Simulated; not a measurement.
# MgCO₃: the dielectric function

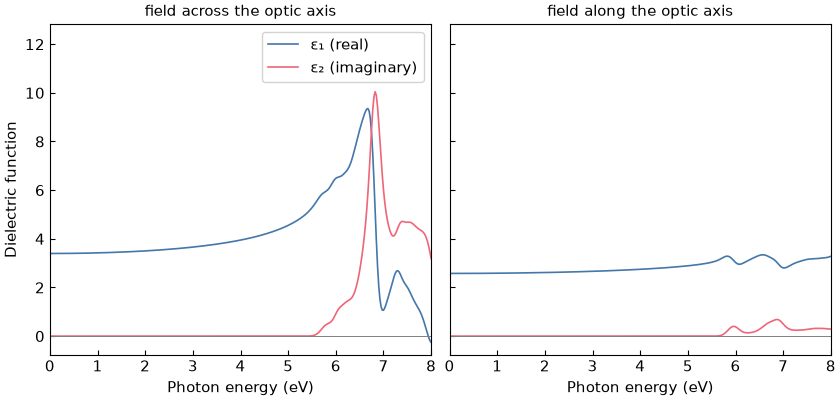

Magnesite (MgCO₃) in the trigonal space group R3̄c; a = 4.633 Å and c = 15.016 Å. The run used LDA, from independent transitions between the bands, on a mesh of 8 × 8 × 8 k-points with the bands interpolated in between, with Gaussian lines of 0.17 eV full width.

The curve of ε₁ starts from ε∞ = 3.40 with the field across the optic axis, which gives a refractive index of 1.84 for light well below the gap. ε₂ is largest at 6.8 eV, where it reaches 10.0, with a further clear peak at 7.4 eV. With the field along the optic axis, ε₁ starts from 2.58 (an index of 1.61). ε₂ is largest at 6.9 eV, where it reaches 0.682, with a further clear peak at 6.0 eV. This ε₁ stays positive throughout the range shown. The smallest vertical gap is 5.59 eV.

The attraction between electron and hole is left out; with a gap this wide it binds excitons that shape the first part of a measured spectrum. Local fields are left out too. The smallest gap of all, 4.92 eV, is indirect; the weak absorption that sets in there needs phonons and is missing here. LDA as a rule gives too small gaps, so direct absorption probably starts at a higher energy in the real crystal.

Values given without a source come from calculations.

Measured cost: 22 s on 8 threads of Arm Neoverse V2, shared host (SCF, optical response and bands, LDA, MgCO3, 10 atoms, k-mesh 6×6×6, cutoff 420 eV, dense mesh 8×8×8).
